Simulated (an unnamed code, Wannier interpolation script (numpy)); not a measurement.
## CuNi: spin Hall conductivity from Wannier functions

Aim: the intrinsic spin Hall conductivity of CuNi and its change with filling.

Method: PBE, plane waves, spinors with spin–orbit coupling; Wannier interpolation on the unnamed code's states.

## (1) Starting point

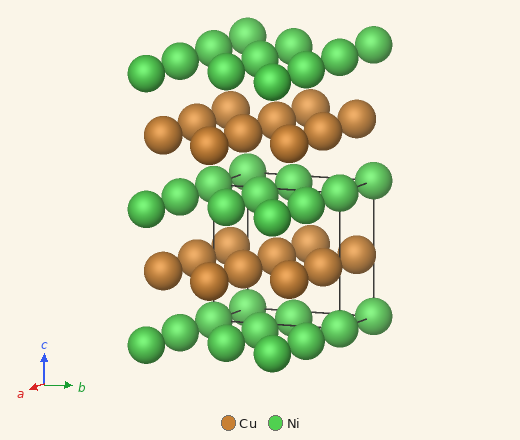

Start, viewed slightly off an axis; copper orange, nickel green. 3×1×2 cells are drawn. This picture shows the conventional cell, with its axes. Some periodic images of atoms are drawn too.

As a file:

```cif
data_structure
_symmetry_space_group_name_H-M 'P 1'
_symmetry_Int_Tables_number 1
_cell_length_a 2.4301
_cell_length_b 2.4301
_cell_length_c 4.1331
_cell_angle_alpha 90.000
_cell_angle_beta 90.000
_cell_angle_gamma 116.034
_cell_volume 21.93
loop_
_atom_site_label
_atom_site_type_symbol
_atom_site_fract_x
_atom_site_fract_y
_atom_site_fract_z
_atom_site_occupancy
Cu1 Cu 0.50000 0.50000 0.50000 1
Ni2 Ni 0.00000 0.00000 0.00000 1
```

The cell is taken from the Materials Project. The cell comes from a database of computed structures and need not be a phase that has been made.

## (2) Self-consistent run

Without spin–orbit coupling the anomalous Hall conductivity of a collinear magnet vanishes, so the run uses two-component states. It also sets the energy scale for the windows of the Wannier step. With the coupling on, the direction of the moments lowers the symmetry and decides which components may be finite. A path through the zone is solved too, as a test for the model.

Starting order: parallel moments, majority spin along (0.00, 0.00, 1.00).

input.yaml

```yaml
crystal:
  lattice:
    - [1.287150885, -2.061245655, 0.0]
    - [1.287150885, 2.061245655, 0.0]
    - [0.0, 0.0, 4.13314932]
  atoms:
    - { symbol: Cu, position: [0.5, 0.5, 0.5] }
    - { symbol: Ni, position: [0.0, 0.0, 0.0], spin: 1.0, spin_axis: [0.0, 0.0, 1.0] }
kpoints:
  mp_grid: { grid: [9, 9, 5] }
  band_path:
    path:
      - [0.0, 0.0, 0.0]
      - [-0.5, 0.5, 0.0]
      - [-0.3474853649, 0.6525146351, 0.0]
      - [0.3474853649, 0.3474853649, 0.0]
      - [0.0, 0.0, 0.0]
      - [0.0, 0.0, 0.5]
    npoints: 15
scf:
  occupations: { method: fermi_dirac, width: 0.05 }
  n_extra_bands: 17
  max_iter: 120
hamiltonian:
  xc: pbe
  pseudopotentials: { kind: nc_fr }
magnetization:
  noncollinear: true
  spin_orbit: true
basis:
  ecutwfc: 1070.0
output:
  write_bands: true
  eigenvalues: true
checkpoint:
  write: ck
```

Command:

```bash
$ dft run input.yaml --threads 2 --pin off --max-ram 6144MiB --backend cpu --events-out ev --progress --plain --runs-dir out
```

Numbers of over 12 decimals in the logs are rounded to 6 here.

The program printed:

```text
Warning: basis.ecutwfc = 1070 eV is below the records' recommended 1333.357926 eV, and the density's cutoff is lower with it unless basis.ecutrho_ratio is high enough to keep the records' density cutoff: compare with a run at a higher cutoff
scf.n_extra_bands = 17 over 37 filled bands (N_el = 37.0): the run solves 54 bands
Engine: dft, aarch64-unknown-linux-gnu
Pseudopotentials: kind: nc_fr
Pseudopotential: Cu, nc_fr, valence charge 19, recommended cutoff 1251.723767 eV (normal), Cu.nc_fr.paw (PseudoDojo's, or run here from an input of PseudoDojo's: the run reads no file of this project's for it)
Pseudopotential: Ni, nc_fr, valence charge 18, recommended cutoff 1333.357926 eV (normal), Ni.nc_fr.paw (PseudoDojo's, or run here from an input of PseudoDojo's: the run reads no file of this project's for it)
Functional definition: PBE
  parameter kappa = 0.804
  parameter beta = 0.066725
  exchange = pbe_x(kappa = kappa, mu = beta*pi^2/3)
  correlation = pbe_c(beta = beta)
Crystal: 2 atoms, lattice volume = 21.932 Å³
Basis set: ecut = 1070 eV, 1735 PW (Γ)
Bands: 54, of which v1, the nominal top of the filled ones, is band 37 counted from 1 (36 counted from 0)
Symmetry: 4 space group operations + 4 with time reversal
Magnetic group: BNS 65.485 (UNI 583), of the structure as read, at distance tolerance 2.8e-5 Å
k-points: 75 of 405 (time reversal used)
Projection manifold: j_resolved (fully-relativistic pseudo-atomic orbitals)
Non-local potential: Cu, projectors of the file, l = 0: 2, l = 1: 4, l = 2: 4
Non-local potential: Ni, projectors of the file, l = 0: 2, l = 1: 4, l = 2: 4
Initial density: superposition of atomic densities (chi_scale 0.1, normalization cell)
Starting moments: Σ|m| = 1 μB on 1 of 2 sites
Initial wavefunctions: pseudopotential atomic-orbital guess
Functional: x = pbe(κ = 0.804, μ = 0.219515), c = pbe(β = 0.066725)
SCF iter   1: F=—  HF=-9728.147572 eV  |F-HF|=—  |Δ(HF+E_count)|=         —  Δρ=4.84e-1  dr2=5.82e1  dr2_m=1.30e0  ethr=3.10e-3  |M|=6.95e-2 ∫|m|=1.10e-1 μB  |m|>n=0.0e0 m-floor=0.0e0 τ_xc=0.0e0 mc-row=0.0e0  β_m=0.30  ⟨swp⟩=9.1  Hψ=23140  notcnv=0  defer=342
preconditioner: auto → none  [metal: Δε(μ)=0.004 eV  Ē_g=15.774 eV  σ=0.050 eV  W_gap=0.02  n_scr=6 (ndim 8)  ℏωp=36.3 eV  f_vac=0.000  D(μ)=2.80/eV (n_scr^D=36)  sad-step TF]
SCF iter   2: F=—  HF=-9723.494430 eV  |F-HF|=—  |Δ(HF+E_count)|=    4.65e0  Δρ=1.91e-1  dr2=3.79e0  dr2_m=1.48e-1  ethr=3.10e-3  |M|=4.51e-1 ∫|m|=5.20e-1 μB  |m|>n=0.0e0 m-floor=0.0e0 τ_xc=9.3e-6 mc-row=0.0e0  β_m=0.30  ⟨swp⟩=3.1  Hψ=8576  notcnv=0  defer=702
SCF iter   3: F=—  HF=-9722.933925 eV  |F-HF|=—  |Δ(HF+E_count)|=   5.61e-1  Δρ=6.65e-2  dr2=2.89e-1  dr2_m=1.46e-1  ethr=3.10e-3  |M|=3.01e-1 ∫|m|=4.07e-1 μB  |m|>n=0.0e0 m-floor=0.0e0 τ_xc=1.2e-4 mc-row=0.0e0  β_m=0.30  ⟨swp⟩=2.7  Hψ=7311  notcnv=0  defer=724
SCF iter   4: F=—  HF=-9722.880392 eV  |F-HF|=—  |Δ(HF+E_count)|=   5.35e-2  Δρ=4.00e-2  dr2=1.63e-1  dr2_m=7.71e-2  ethr=7.80e-4  |M|=3.01e-1 ∫|m|=4.01e-1 μB  |m|>n=0.0e0 m-floor=0.0e0 τ_xc=1.7e-4 mc-row=0.0e0  β_m=0.30  ⟨swp⟩=2.2  Hψ=5441  notcnv=0  defer=724
SCF iter   5: F=—  HF=-9722.865958 eV  |F-HF|=—  |Δ(HF+E_count)|=   1.44e-2  Δρ=3.46e-2  dr2=6.12e-3  dr2_m=6.02e-2  ethr=4.42e-4  |M|=2.56e-1 ∫|m|=3.58e-1 μB  |m|>n=0.0e0 m-floor=0.0e0 τ_xc=1.9e-4 mc-row=0.0e0  β_m=0.30  ⟨swp⟩=2.2  Hψ=4976  notcnv=0  defer=734
SCF iter   6: F=—  HF=-9722.869270 eV  |F-HF|=—  |Δ(HF+E_count)|=   3.31e-3  Δρ=2.89e-2  dr2=6.68e-4  dr2_m=4.20e-2  ethr=1.65e-5  |M|=2.31e-1 ∫|m|=3.31e-1 μB  |m|>n=0.0e0 m-floor=0.0e0 τ_xc=2.1e-4 mc-row=0.0e0  β_m=0.30  ⟨swp⟩=2.5  Hψ=6525  notcnv=0  defer=734
SCF iter   7: F=—  HF=-9722.872331 eV  |F-HF|=—  |Δ(HF+E_count)|=   3.06e-3  Δρ=2.54e-2  dr2=7.47e-5  dr2_m=3.24e-2  ethr=1.81e-6  |M|=2.04e-1 ∫|m|=3.03e-1 μB  |m|>n=0.0e0 m-floor=0.0e0 τ_xc=2.1e-4 mc-row=0.0e0  β_m=0.30  ⟨swp⟩=2.0  Hψ=4699  notcnv=0  defer=734
SCF iter   8: F=—  HF=-9722.874855 eV  |F-HF|=—  |Δ(HF+E_count)|=   2.52e-3  Δρ=2.28e-2  dr2=2.53e-5  dr2_m=2.60e-2  ethr=2.02e-7  |M|=1.80e-1 ∫|m|=2.75e-1 μB  |m|>n=0.0e0 m-floor=0.0e0 τ_xc=2.1e-4 mc-row=0.0e0  β_m=0.30  ⟨swp⟩=2.0  Hψ=5450  notcnv=0  defer=734
SCF iter   9: F=—  HF=-9722.876946 eV  |F-HF|=—  |Δ(HF+E_count)|=   2.09e-3  Δρ=2.06e-2  dr2=2.62e-6  dr2_m=2.13e-2  ethr=6.84e-8  |M|=1.58e-1 ∫|m|=2.50e-1 μB  |m|>n=0.0e0 m-floor=0.0e0 τ_xc=1.9e-4 mc-row=0.0e0  β_m=0.30  ⟨swp⟩=2.2  Hψ=6050  notcnv=0  defer=734
Mixer restart at iter 9: flushing history
spin-set hold released at iteration 9 (site moments contracting): the magnetisation degrees of freedom join the quasi-Newton model from the next iteration; the mixer history was flushed
[...]
SCF iter  14: F=—  HF=-9722.886922 eV  |F-HF|=—  |Δ(HF+E_count)|=   5.91e-5  Δρ=1.65e-3  dr2=3.10e-5  dr2_m=1.37e-4  ethr=7.08e-9  |M|=1.34e-2 ∫|m|=2.79e-2 μB  |m|>n=0.0e0 m-floor=0.0e0 τ_xc=9.6e-6 mc-row=0.0e0  β_m=0.53  ⟨swp⟩=3.2  Hψ=8333  notcnv=0  defer=746
SCF iter  15: F=—  HF=-9722.887017 eV  |F-HF|=—  |Δ(HF+E_count)|=   9.51e-5  Δρ=9.43e-4  dr2=5.37e-6  dr2_m=4.50e-5  ethr=7.08e-9  |M|=7.62e-3 ∫|m|=1.44e-2 μB  |m|>n=0.0e0 m-floor=0.0e0 τ_xc=2.9e-6 mc-row=0.0e0  β_m=0.65  ⟨swp⟩=3.1  Hψ=7612  notcnv=0  defer=746
SCF iter  16: F=—  HF=-9722.887044 eV  |F-HF|=—  |Δ(HF+E_count)|=   2.77e-5  Δρ=5.93e-4  dr2=5.42e-6  dr2_m=1.79e-5  ethr=7.08e-9  |M|=9.93e-4 ∫|m|=2.00e-3 μB  |m|>n=0.0e0 m-floor=0.0e0 τ_xc=4.7e-7 mc-row=0.0e0  β_m=0.65  ⟨swp⟩=3.1  Hψ=7282  notcnv=0  defer=746
SCF iter  17: F=—  HF=-9722.887046 eV  |F-HF|=—  |Δ(HF+E_count)|=   1.29e-6  Δρ=3.75e-4  dr2=4.77e-7  dr2_m=7.17e-6  ethr=7.08e-9  |M|=1.63e-3 ∫|m|=3.24e-3 μB  |m|>n=0.0e0 m-floor=0.0e0 τ_xc=2.7e-7 mc-row=0.0e0  β_m=0.82  ⟨swp⟩=2.0  Hψ=5868  notcnv=0  defer=746
SCF iter  18: F=—  HF=-9722.887048 eV  |F-HF|=—  |Δ(HF+E_count)|=   2.39e-6  Δρ=7.43e-5  dr2=7.87e-8  dr2_m=2.79e-7  ethr=2.70e-10  |M|=6.34e-4 ∫|m|=1.24e-3 μB  |m|>n=0.0e0 m-floor=0.0e0 τ_xc=1.3e-8 mc-row=0.0e0  β_m=0.77  ⟨swp⟩=9.4  Hψ=20165  notcnv=0
SCF iter  19: F=—  HF=-9722.887048 eV  |F-HF|=—  |Δ(HF+E_count)|=   1.94e-7  Δρ=1.64e-5  dr2=5.25e-9  dr2_m=1.37e-8  ethr=2.13e-10  |M|=1.14e-4 ∫|m|=2.31e-4 μB  |m|>n=0.0e0 m-floor=0.0e0 τ_xc=1.1e-9 mc-row=0.0e0  β_m=0.82  ⟨swp⟩=3.5  Hψ=10446  notcnv=0
SCF iter  20: F=—  HF=-9722.887048 eV  |F-HF|=—  |Δ(HF+E_count)|=   1.59e-8  Δρ=1.68e-5  dr2=7.13e-8  dr2_m=5.79e-10  ethr=1.42e-11  |M|=9.75e-6 ∫|m|=2.05e-5 μB  |m|>n=0.0e0 m-floor=0.0e0 τ_xc=5.5e-11 mc-row=0.0e0  β_m=0.82  ⟨swp⟩=3.9  Hψ=11704  notcnv=0
SCF iter  21: F=—  HF=-9722.887048 eV  |F-HF|=—  |Δ(HF+E_count)|=   3.89e-9  Δρ=1.25e-5  dr2=3.34e-8  dr2_m=5.43e-10  ethr=1.42e-11  |M|=9.84e-6 ∫|m|=2.86e-5 μB  |m|>n=0.0e0 m-floor=0.0e0 τ_xc=9.1e-11 mc-row=0.0e0  β_m=0.64  ⟨swp⟩=2.8  Hψ=7559  notcnv=0
SCF iter  22: F=—  HF=-9722.887048 eV  |F-HF|=—  |Δ(HF+E_count)|=   2.56e-9  Δρ=4.66e-6  dr2=4.76e-9  dr2_m=1.04e-10  ethr=1.42e-11  |M|=4.22e-6 ∫|m|=1.25e-5 μB  |m|>n=0.0e0 m-floor=0.0e0 τ_xc=2.0e-11 mc-row=0.0e0  β_m=0.70  ⟨swp⟩=2.0  Hψ=7053  notcnv=0
SCF iter  23: F=-9722.887048 eV  HF=-9722.887048 eV  |F-HF|=2.40e-10  |Δ(HF+E_count)|=  4.37e-10  Δρ=1.20e-6  dr2=2.47e-10  dr2_m=4.47e-12  ethr=1.29e-11  |M|=2.92e-7 ∫|m|=2.63e-6 μB  |m|>n=0.0e0 m-floor=0.0e0 τ_xc=3.0e-13 mc-row=0.0e0  ⟨swp⟩=2.0  Hψ=5085  notcnv=0
WARN: the starting moments were not kept: the SCF closed with an absolute magnetisation of 2.6e-6 μB, where they sum to 1 μB in size (1 site). That is at most 0.1 of that sum. Measured as dr2_m measures the in/out step, that magnetisation stands 4.7e-12 eV from none, at or under the dr2_threshold of 1.0e-7 eV: it is no larger than a step whose dr2_m would equal this threshold. The system may hold no moment; this SCF  [...]
SCF 1 converged in 23 iterations: F = -9722.887048 eV  dr2 = 2.47e-10
NSCF: frozen V_eff on 76 k-points
SCF converged after 23 iterations
Magnetization: |M| = 0.0000 μB,  M = (-0.0000, +0.0000, -0.0000) μB
Absolute magnetization: 0.0000 μB (∫|m|)
  site 0: m = (-0.0000, +0.0000, -0.0000) μB, |m| = 0.0000 μB  (R = 1.00 Å)
  site 1: m = (-0.0000, -0.0000, -0.0000) μB, |m| = 0.0000 μB  (R = 1.00 Å)
Free energy (F): -9722.887048 eV
Harris-Foulkes:  -9722.887048 eV  (|F-HF|=2.40e-10)
Internal energy: -9722.878615 eV  (E = F + TS)
E sigma→0 (E₀):  -9722.882832 eV
Entropy (-TS):   -0.008433 eV (-4.216 meV/atom)
Fermi energy:    18.501157 eV
--- Per-component energies (eV) ---
  E_band       = -596.986311
  E_kinetic    = 4517.590483
  E_local      = -7750.928836  (includes V_loc(G=0)·N_el)
  E_nonlocal   = -1628.511974
  E_hartree    = 2762.835698
  E_xc         = -1218.008060
  E_vxc        = -1260.807308  (∫ρ·V_xc dr)
  E_ewald      = -6405.855926
  E_smearing   = -0.008433  (= −TS)
  E_closure    = 0.000000  (closes the sum)
  Σ components = -9722.887048   (vs F -9722.887048, Δ=0.00e0)
--- Band table (eV; the first three rows and the last of 75) ---
  k-point 0: bands = [... 33 lower, 17.3614, 17.7100, 17.7100, 18.2248, 18.2248, 18.4297, 18.4297, 23.5062, ... 13 higher]
  k-point 1: bands = [... 33 lower, 16.8954, 17.3269, 17.3269, 18.1993, 18.1993, 18.2972, 18.2972, 25.5178, ... 13 higher]
  k-point 2: bands = [... 33 lower, 16.8032, 17.2648, 17.2648, 17.9701, 17.9701, 18.2237, 18.2237, 29.5534, ... 13 higher]
  k-point 74: bands = [... 33 lower, 17.5990, 18.6617, 18.6617, 20.1697, 20.1697, 21.7890, 21.7890, 24.7329, ... 13 higher]
```

Wall time 1.9 min (2 threads of Arm Neoverse V1, shared host); peak memory 0.66 GiB; 3.7 min of CPU time.

Numbers from this step:

```yaml
fermi_energy: 18.50 eV
magnetization: 0 μB
```

The spin moment about the atom, smooth weight 0.5 Å wide vanishes on all atoms.

The moments are lost.

The cutoff lies under the one recommended for these potentials, to save time; total energies need not be converged at it.

## (3) Overlaps and projections

Hall sums need up to millions of k-points, far too many to solve directly. Wannier functions carry the Hamiltonian from a coarse mesh to any point. States in the frozen window are kept exactly on the mesh, and the wide outer window gives the s and p orbitals states to project on.

Trial orbitals: Cu 4s, Cu 4p, Cu 3d, Ni 4s, Ni 4p and Ni 3d (36 spinor functions). The windows are counted from the Fermi energy of the run before: outer to 48.0 eV above it, frozen to 3.0 eV.

input.yaml, the sections that differ from step 2:

```yaml
kpoints:
  mp_grid: { grid: [9, 9, 5] }
checkpoint:
  read: ck
  post_process_only: true
output:
  wannier:
    kmesh: [6, 6, 4]
    projections:
      - { species: Cu, l: s, shell: 4 }
      - { species: Cu, l: p, shell: 4 }
      - { species: Cu, l: d, shell: 3 }
      - { species: Ni, l: s, shell: 4 }
      - { species: Ni, l: p, shell: 4 }
      - { species: Ni, l: d, shell: 3 }
    seedname: w
    disentanglement: { window: [9.05, 66.5], frozen_window: [9.05, 21.5] }
# crystal, scf, hamiltonian, magnetization, basis: as in step 2
```

The program printed:

```text
[...]
Cu: the file doesn't list 4p, so it is added from the neutral free atom
Ni: the file doesn't list 4p, so it is added from the neutral free atom
[...]
Crystal: 2 atoms, lattice volume = 21.932 Å³
Basis set: ecut = 1070 eV, 1735 PW (Γ)
Bands: 54, of which v1, the nominal top of the filled ones, is band 37 counted from 1 (36 counted from 0)
Symmetry: 4 space group operations + 4 with time reversal
[...]
k-points: 75 of 405 (time reversal used)
Projection manifold: j_resolved (fully-relativistic pseudo-atomic orbitals)
[...]
Stability of the state it starts from, as read at its close in the noncollinear treatment: not read negative (Ritz values of 1 − χ₀K, real part plus size of imaginary part, from 0.26 to 0.29, by its mixing steps under the symmetry group of the SCF that read it)
Starting moments: Σ|m| = 1 μB on 1 of 2 sites; this step starts from the density that it was given
[...]
NSCF: frozen V_eff on 75 k-points
SCF 1: post-processed at a frozen density
[...]
WARN: eigensolver did not converge (k=0): 2 band(s) unlocked after 20 sweeps at ethr=1.54e-12 eV (storage-precision floor; scheduled 1.00e-12 eV) (lowest unlocked band 52, counted from 0; max residual 2.91e-4 eV among the unlocked bands, 2.91e-4 eV over every band; other slots of this pass that fall short are told together in one closing line; warning suppressed until the next SCF loop or pass starts)
WARN: eigensolver did not converge in 4 slots of this pass, the one above among them; of largest residual over every band (k=26): 2 band(s) unlocked (lowest unlocked band 52, counted from 0; max residual 8.99e-4 eV among the unlocked bands, 8.99e-4 eV over every band); of lowest unlocked band (k=2): band 50
the Wannier pass solved 42 of the 144 points of its mesh, and has the states at the others by symmetry: states obtained by the crystal's operations at points that were solved too leave a residual of 7.02e-13 eV (read by the count's bands and the next), within 1.11e-5 eV
[...]
post-processed at a frozen density (a non-self-consistent diagonalisation pass)
Frozen density: held to its close (this run's Kohn–Sham map moves it by 0.723 times the closing residual that it is held to, a close tighter than 2.5e-8 e/Å³ being held as that figure; up to 4 times is held)
Magnetization: |M| = 0.0000 μB,  M = (+0.0000, -0.0000, -0.0000) μB
Absolute magnetization: 0.0000 μB (∫|m|)
  site 0: m = (-0.0000, +0.0000, -0.0000) μB, |m| = 0.0000 μB  (R = 1.00 Å)
  site 1: m = (+0.0000, -0.0000, -0.0000) μB, |m| = 0.0000 μB  (R = 1.00 Å)
Free energy (F): -9722.887048 eV
[...]
Internal energy: -9722.878615 eV  (E = F + TS)
E sigma→0 (E₀):  -9722.882832 eV
Entropy (-TS):   -0.008433 eV (-4.216 meV/atom)
Fermi energy:    18.501157 eV
[...]
--- Band table (eV; the first three rows and the last of 75) ---
  k-point 0: bands = [... 33 lower, 17.3614, 17.7100, 17.7100, 18.2248, 18.2248, 18.4297, 18.4297, 23.5062, ... 13 higher]
  k-point 1: bands = [... 33 lower, 16.8954, 17.3269, 17.3269, 18.1993, 18.1993, 18.2972, 18.2972, 25.5178, ... 13 higher]
  k-point 2: bands = [... 33 lower, 16.8032, 17.2648, 17.2648, 17.9701, 17.9701, 18.2237, 18.2237, 29.5534, ... 13 higher]
  k-point 74: bands = [... 33 lower, 17.5990, 18.6617, 18.6617, 20.1697, 20.1697, 21.7890, 21.7890, 24.7329, ... 13 higher]
```

Run time: 3 min. Hardware: 2 threads; peak memory 1.6 GiB; 5.8 min of CPU time.

The run warns that some states missed the solver's threshold; the test on the path below shows whether that reached the model.

The run wrote the overlaps, projections and energies for the next step.

(Part 1 of 2 ends here.)

[Logs and program files are shortened in this print: banners, set-up blocks, solver, clock and traceback lines can be left out without a mark of their own.]

[Logs are printed without paths, hosts, clocks, repeated set-up lines and the standing remarks that a program may print on its own settings, such as how far it seeks lower states.]

[Hosts, paths, dates, database ids (printed as entryN), source tags and the programs' standing remarks are cut or masked in the printed files.]

[Where a cell is said to come from a database of computed structures, the database is the Materials Project.]

[Lattice constants of own cells that a recipe calls measured were typed without a cited source.]

[This study's Quantum ESPRESSO runs used version 7.5.]
